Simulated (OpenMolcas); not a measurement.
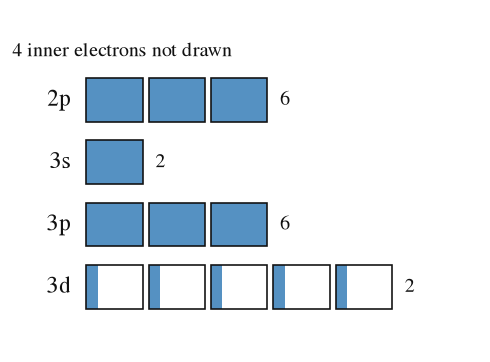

**Figure 1.** The outer shells of the leading configuration of the lowest level: a box for each of the 2l + 1 orbitals, shaded by the share of the shell that is filled, with the electron count at the right.

## Ti²⁺: multiconfigurational calculation

Ti²⁺, among 5 point charges of −2 e at 1.64 Å, square pyramid (C4v), axial distortion 1.19, whose field is part of the energies. Computed at this level: state-averaged CASSCF, active space 2 electrons in the shell 3d, basis ANO-RCC-VDZP, DKH2 scalar Hamiltonian, spin-orbit coupling by RASSI with atomic mean-field integrals (OpenMolcas).

## The input
```
&GATEWAY
Coord
1

Ti 0.0 0.0 0.0
Basis=ANO-RCC-VDZP
Group=NoSym
NoMove
AngMom=0.0 0.0 0.0
AMFI
XField
5 Angstrom 0
1.640000 0.000000 0.000000 -2.000000
0.000000 1.640000 0.000000 -2.000000
-1.640000 0.000000 0.000000 -2.000000
0.000000 -1.640000 0.000000 -2.000000
0.000000 0.000000 1.951600 -2.000000
&SEWARD
&RASSCF
FileOrb=start.orb
Symmetry=1
Spin=3
nActEl=2 0 0
Inactive=9
Ras2=5
CIRoot=10 10 1
SDav=10
CIMx=300
Iter=120 100
PrWF=0.3
OrbListing=Nothing
MaxOrb=0
SupSym
1
10 10 11 12 13 14 23 24 25 26 27
>>> COPY $Project.JobIph JOB001
&RASSCF
FileOrb=start.orb
Symmetry=1
Spin=1
nActEl=2 0 0
Inactive=9
Ras2=5
CIRoot=15 15 1
SDav=15
CIMx=300
Iter=120 100
PrWF=0.3
OrbListing=Nothing
MaxOrb=0
SupSym
1
10 10 11 12 13 14 23 24 25 26 27
>>> COPY $Project.JobIph JOB002
&RASSI
NrOfJobIphs=2 10 15
1 2 3 4 5 6 7 8 9 10
1 2 3 4 5 6 7 8 9 10 11 12 13 14 15
IphNames
JOB001
JOB002
EJob
SpinOrbit
DIPRint=1.0
SOCoupling=1000.0
Subsets=2
Property=9
'ANGMOM' 1 'ANGMOM' 2 'ANGMOM' 3 'MLTPL  1' 1 'MLTPL  1' 2 'MLTPL  1' 3
'AMFI' 1 'AMFI' 2 'AMFI' 3
SOProperty=3
'ANGMOM' 1 'ANGMOM' 2 'ANGMOM' 3
```

The file start.orb holds starting orbitals from an earlier step. A driver script formed the levels outside the program, from RASSI's spin-orbit matrix and the active-space energies, averaged over the components of each term or state.

Run as:
```bash
OMP_NUM_THREADS=1 MOLCAS_MEM=1689 MOLCAS_PROJECT=a pymolcas a.inp > a.log  # once for each step of the input, in one work folder
```

## Log (extracts)
```
--- SEWARD ---
Basis set label: TI.ANO-RCC...5S4P2D1F.

      Electronic valence basis set:
      ------------------
      Associated Effective Charge  22.000000 au
      Associated Actual Charge     22.000000 au
      Nuclear Model: Point charge

      Shell  nPrim  nBasis  Cartesian Spherical Contaminant
         s      21       5        X
         p      15       4        X
         d      10       2                 X
         f       6       1                 X
                  Relativistic Douglas-Kroll-Hess integrals:
                    - DKH order of Hamiltonian: 2
                    - DKH order of Properties : 0
                  Atomic mean-field integrals
--- RASSCF ---
Wave function specifications:
      -----------------------------

      Number of closed shell electrons          18
      Number of electrons in active shells       2
      Max number of holes in RAS1 space          0
      Max nr of electrons in RAS3 space          0
      Number of inactive orbitals                9
      Number of active orbitals                  5
      Number of secondary orbitals              20
      Spin quantum number                      1.0
      State symmetry                             1
Orbital specifications:
      -----------------------

      Symmetry species                           1
                                                 a
      Frozen orbitals                            0
      Inactive orbitals                          9
      Active orbitals                            5
      RAS1 orbitals                              0
      RAS2 orbitals                              5
      RAS3 orbitals                              0
      Secondary orbitals                        20
      Deleted orbitals                           0
      Number of basis functions                 34
      Number of CSFs                            10
      Number of root(s) required                10
      Iter CI   SX   CI       RASSCF       Energy    max ROT     max BLB   max BLB  Level Ln srch  Step   QN
          iter iter root      energy       change     param      element    value   shift minimum  type update
 Nr of preliminary CI iterations:   1
        1   1    8    0  -858.33342100    0.00E+00  -1.41E-01*   8  30 1 -1.29E-01*  0.27   0.00    SX    NO
        2   1    8    0  -858.36994452   -3.65E-02* -6.00E-02    7  20 1 -2.67E-02*  0.19   0.00    SX    NO
        3   1    7    0  -858.37426389   -4.32E-03* -1.73E-02    7  20 1 -9.45E-03*  0.17   0.00    SX    NO
        4   1    7    0  -858.37466723   -4.03E-04*  5.15E-03    8  18 1  2.76E-03*  0.16   0.00    SX    NO
        5   1    6    0  -858.37470518   -3.79E-05*  2.34E-03    8  21 1 -1.10E-03*  0.16   1.46    LS   YES
        6   1    6    0  -858.37470933   -4.15E-06*  3.51E-04    9  22 1 -5.13E-04*  0.16   1.01    QN   YES
        7   1    5    0  -858.37470961   -2.82E-07*  2.51E-04    8  21 1  9.00E-05   0.16   1.06    QN   YES
        8   1    4    0  -858.37470964   -3.19E-08* -2.02E-05    9  19 1  1.19E-05   0.16   0.95    QN   YES
        9   1    4    0  -858.37470964   -3.93E-10   5.21E-06    9  19 1  3.13E-06   0.16   1.25    QN   YES
      Convergence after  9 iterations
       10   1    4    0  -858.37470964   -2.79E-11   5.21E-06    8  28 1  2.82E-07   0.16   1.25    QN   YES
      Natural orbitals and occupation numbers for root  1
      sym 1:   0.003439   0.996561  -0.000000   0.996561   0.003439
      Natural orbitals and occupation numbers for root  2
      sym 1:   0.597623   0.402377   0.597623   0.402377  -0.000000
      Natural orbitals and occupation numbers for root  3
      sym 1:   0.402377   0.597623   0.402377   0.597623  -0.000000
::    RASSCF root number  1 Total energy:   -858.51099944
::    RASSCF root number  2 Total energy:   -858.45079699
::    RASSCF root number  3 Total energy:   -858.45079699
::    RASSCF root number  4 Total energy:   -858.42288336
::    RASSCF root number  5 Total energy:   -858.42288336
::    RASSCF root number  6 Total energy:   -858.38169044
::    RASSCF root number  7 Total energy:   -858.32398463
::    RASSCF root number  8 Total energy:   -858.32398463
::    RASSCF root number  9 Total energy:   -858.25152256
::    RASSCF root number 10 Total energy:   -858.20755403
--- RASSCF ---
Wave function specifications:
      -----------------------------

      Number of closed shell electrons          18
      Number of electrons in active shells       2
      Max number of holes in RAS1 space          0
      Max nr of electrons in RAS3 space          0
      Number of inactive orbitals                9
      Number of active orbitals                  5
      Number of secondary orbitals              20
      Spin quantum number                      0.0
      State symmetry                             1
Orbital specifications:
      -----------------------

      Symmetry species                           1
                                                 a
      Frozen orbitals                            0
      Inactive orbitals                          9
      Active orbitals                            5
      RAS1 orbitals                              0
      RAS2 orbitals                              5
      RAS3 orbitals                              0
      Secondary orbitals                        20
      Deleted orbitals                           0
      Number of basis functions                 34
      Number of CSFs                            15
      Number of root(s) required                15
      Iter CI   SX   CI       RASSCF       Energy    max ROT     max BLB   max BLB  Level Ln srch  Step   QN
          iter iter root      energy       change     param      element    value   shift minimum  type update
 Nr of preliminary CI iterations:   1
        1   1    4    0  -858.32403606    0.00E+00   2.81E-02   14  27 1 -9.26E-03*  0.13   0.00    SX    NO
        2   1    7    0  -858.32476782   -7.32E-04*  6.33E-03    7  22 1 -1.10E-02*  0.12   0.00    SX    NO
        3   1    7    0  -858.32484589   -7.81E-05*  4.12E-03    7  22 1  2.48E-03*  0.12   0.00    SX    NO
        4   1    7    0  -858.32485888   -1.30E-05*  1.76E-03    7  22 1 -2.22E-03*  0.12   0.00    SX    NO
        5   1    6    0  -858.32486163   -2.75E-06*  6.72E-04    7  22 1  8.59E-04*  0.12   0.68    QN   YES
        6   1    5    0  -858.32486251   -8.83E-07*  1.16E-04    7  19 1  5.23E-05   0.12   1.04    QN   YES
        7   1    5    0  -858.32486253   -1.09E-08* -3.67E-05    7  19 1  1.96E-05   0.12   1.31    QN   YES
        8   1    3    0  -858.32486253   -7.82E-10  -2.86E-07    7  19 1  9.79E-07   0.12   1.01    QN   YES
      Convergence after  8 iterations
        9   1    3    0  -858.32486253   -4.55E-13  -2.86E-07    7  19 1  1.91E-07   0.12   1.01    QN   YES
      Natural orbitals and occupation numbers for root  1
      sym 1:   0.004967   0.004967   0.995033   0.995033   0.000000
      Natural orbitals and occupation numbers for root  2
      sym 1:   0.000000   0.001392   0.998608   0.998608   0.001392
      Natural orbitals and occupation numbers for root  3
      sym 1:   0.048761   0.020233   0.962646   0.962646   0.005715
::    RASSCF root number  1 Total energy:   -858.47420979
::    RASSCF root number  2 Total energy:   -858.47388674
::    RASSCF root number  3 Total energy:   -858.44505592
::    RASSCF root number  4 Total energy:   -858.40824543
::    RASSCF root number  5 Total energy:   -858.40824543
::    RASSCF root number  6 Total energy:   -858.39457300
::    RASSCF root number  7 Total energy:   -858.39457300
::    RASSCF root number  8 Total energy:   -858.33032700
::    RASSCF root number  9 Total energy:   -858.32851384
::    RASSCF root number 10 Total energy:   -858.28382905
::    RASSCF root number 11 Total energy:   -858.28382905
::    RASSCF root number 12 Total energy:   -858.27503557
::    RASSCF root number 13 Total energy:   -858.19253122
::    RASSCF root number 14 Total energy:   -858.18429329
::    RASSCF root number 15 Total energy:   -857.99578957
--- RASSI ---
SPIN-FREE ENERGIES:
  (Shifted by EMIN (a.u.) =       -858.5109994440)

 SF State       Relative EMIN(au)   Rel lowest level(eV)    D:o, cm**(-1)      L_eff

     1             0.0000000000        0.0000000000              0.0000         2.7
    11             0.0367896559        1.0010975372           8074.3962         3.1
    12             0.0371127011        1.0098880443           8145.2964         3.1
     2             0.0602024583        1.6381923461          13212.9123         2.8
     3             0.0602024583        1.6381923461          13212.9123         2.8
    13             0.0659435261        1.7944147579          14472.9311         3.0
     4             0.0881160882        2.3977609110          19339.2460         1.9
     5             0.0881160882        2.3977609110          19339.2460         1.9
    14             0.1027540090        2.7960790280          22551.8983         3.1
    15             0.1027540090        2.7960790280          22551.8983         3.1
    16             0.1164264487        3.1681250638          25552.6519         3.6
    17             0.1164264487        3.1681250638          25552.6519         3.6
     6             0.1293090013        3.5186771796          28380.0454         2.9
    18             0.1806724483        4.9163477742          39653.0190         3.0
    19             0.1824856049        4.9656862798          40050.9609         2.9
     7             0.1870148138        5.0889323307          41045.0073         2.3
     8             0.1870148138        5.0889323307          41045.0073         2.3
    20             0.2271703977        6.1816214363          49858.1393         3.2
    21             0.2271703977        6.1816214363          49858.1393         3.2
    22             0.2359638738        6.4209041100          51788.0842         2.7
     9             0.2594768812        7.0607256350          56948.5928         2.8
    10             0.3034454128        8.2571703331          66598.5701         1.4
    23             0.3184682219        8.6659617921          69895.6956         2.9
    24             0.3267061501        8.8901272380          71703.7118         3.8
    25             0.5152098715       14.0195748101         113075.4966         2.6
     Dipole printing threshold changed to   1.00000000E+00

++ Dipole transition strengths (spin-free states):
   -----------------------------------------------
     for osc. strength at least  1.00000000E+00

  ( Max oscillator strength is only    2.4429750652642058E-035 )
--
Eigenvalues of complex Hamiltonian:
   -----------------------------------
  (Shifted by EMIN (a.u.) =       -858.5109994440)

 SO State       Relative EMIN(au)   Rel lowest level(eV)    D:o, cm**(-1)     J-value

     1            -0.0000074185        0.0000000000              0.0000         2.9
     2            -0.0000045594        0.0000777978              0.6275         2.8
     3            -0.0000045594        0.0000777978              0.6275         2.8
     4             0.0367810959        1.0010664725           8074.1456         2.5
     5             0.0371002742        1.0097517566           8144.1972         2.5
     6             0.0601643806        1.6373580656          13206.1834         2.6
     7             0.0601654713        1.6373877450          13206.4228         2.6
     8             0.0602014089        1.6383656572          13214.3102         2.8
     9             0.0602014089        1.6383656572          13214.3102         2.8
    10             0.0602354421        1.6392917475          13221.7796         2.6
    11             0.0602418614        1.6394664249          13223.1885         2.6
    12             0.0659419046        1.7945725017          14474.2034         3.0
    13             0.0879706716        2.3940057908          19308.9589         1.2
    14             0.0879754017        2.3941345039          19309.9970         1.2
    15             0.0881137418        2.3978989294          19340.3592         1.5
    16             0.0881137418        2.3978989294          19340.3592         1.5
    17             0.0882604912        2.4018921844          19372.5669         1.2
    18             0.0882642649        2.4019948718          19373.3952         1.2
    19             0.1027516976        2.7962179972          22553.0191         2.9
    20             0.1027516976        2.7962179972          22553.0191         2.9
    21             0.1164198194        3.1681465379          25552.8251         3.1
    22             0.1164198194        3.1681465379          25552.8251         3.1
    23             0.1293123005        3.5189688207          28382.3976         2.7
    24             0.1293167855        3.5190908639          28383.3820         2.5
    25             0.1293167855        3.5190908639          28383.3820         2.5
    26             0.1806701366        4.9164867361          39654.1398         2.5
    27             0.1824862872        4.9659067113          40052.7388         2.5
    28             0.1869720028        5.0879692521          41037.2396         1.8
    29             0.1869722262        5.0879753325          41037.2886         1.8
    30             0.1870166006        5.0891828208          41047.0276         2.0
    31             0.1870166006        5.0891828208          41047.0276         2.0
    32             0.1870610911        5.0903934694          41056.7922         1.8
    33             0.1870617092        5.0904102864          41056.9278         1.8
    34             0.2271689745        6.1817845762          49859.4551         2.5
    35             0.2271689745        6.1817845762          49859.4551         2.5
    36             0.2359628095        6.4210770170          51789.4788         1.6
    37             0.2594835764        7.0611096896          56951.6904         2.6
    38             0.2594844675        7.0611339380          56951.8860         2.4
    39             0.2594844675        7.0611339380          56951.8860         2.4
    40             0.3034465746        8.2574038130          66600.4533         1.6
    41             0.3034465746        8.2574038130          66600.4533         1.6
Weights of the five most important spin-orbit-free states for each spin-orbit state.

 SO State  Total energy (au)           Spin-free states, spin, and weights
 -------------------------------------------------------------------------------------------------------
    1        -0.000007       1 1.0  0.9999    2 1.0  0.0000    3 1.0  0.0000   13 0.0  0.0000    4 1.0  0.0000
    2        -0.000005       1 1.0  0.9999    3 1.0  0.0000    2 1.0  0.0000   15 0.0  0.0000   14 0.0  0.0000
    3        -0.000005       1 1.0  0.9999    2 1.0  0.0000    3 1.0  0.0000   14 0.0  0.0000   15 0.0  0.0000
    4         0.036781      11 0.0  0.9998    5 1.0  0.0001    4 1.0  0.0001    3 1.0  0.0000    2 1.0  0.0000
    5         0.037100      12 0.0  0.9995    2 1.0  0.0002    3 1.0  0.0002    7 1.0  0.0000    8 1.0  0.0000
    6         0.060164       2 1.0  0.4996    3 1.0  0.4996   13 0.0  0.0007    1 1.0  0.0001    4 1.0  0.0000
    7         0.060165       3 1.0  0.5000    2 1.0  0.5000    4 1.0  0.0000    5 1.0  0.0000    7 1.0  0.0000
    8         0.060201       3 1.0  0.9999    1 1.0  0.0000    6 1.0  0.0000   17 0.0  0.0000   21 0.0  0.0000
    9         0.060201       2 1.0  0.9999    1 1.0  0.0000    6 1.0  0.0000   16 0.0  0.0000   20 0.0  0.0000
   10         0.060235       2 1.0  0.4999    3 1.0  0.4999   11 0.0  0.0001    5 1.0  0.0000    4 1.0  0.0000
   11         0.060242       3 1.0  0.4997    2 1.0  0.4997   12 0.0  0.0005    6 1.0  0.0001    5 1.0  0.0000
   12         0.065942      13 0.0  0.9991    3 1.0  0.0003    2 1.0  0.0003    4 1.0  0.0001    5 1.0  0.0001
```

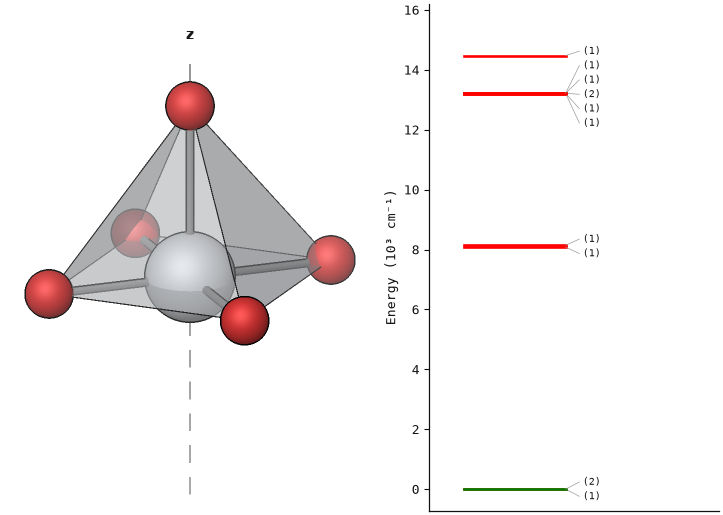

**Figure 2.** Ti²⁺ (3d²) among 5 point charges of −2 e at 1.64 Å, arranged as: square pyramid (C4v), axial distortion 1.19, with its levels. Labels give the representation in O, Td, D4 or D3 as the site allows (double group for half-integer spin) where it could be assigned and, in brackets, the degeneracy; spin-free states, where drawn, share the zero of the spin-orbit levels. The ground level is non-degenerate, 100 % from states of spin multiplicity 3. The next level lies at 0.63 cm⁻¹.

## Results in brief

- outcome: converged
- energy of the lowest spin-free term: −858.51100 hartree
- energy of the lowest spin-orbit level: −858.51101 hartree
- largest spread among components of a term: 0.0 cm⁻¹
- hardware: 1 CPU thread, shared host
- wall time: 3.2 s

## Notes

Without dynamic correlation the splittings between terms come out too large, often by 20 to 50 %. To bear in mind: point charges lack covalency, field too small at true ligand charges.
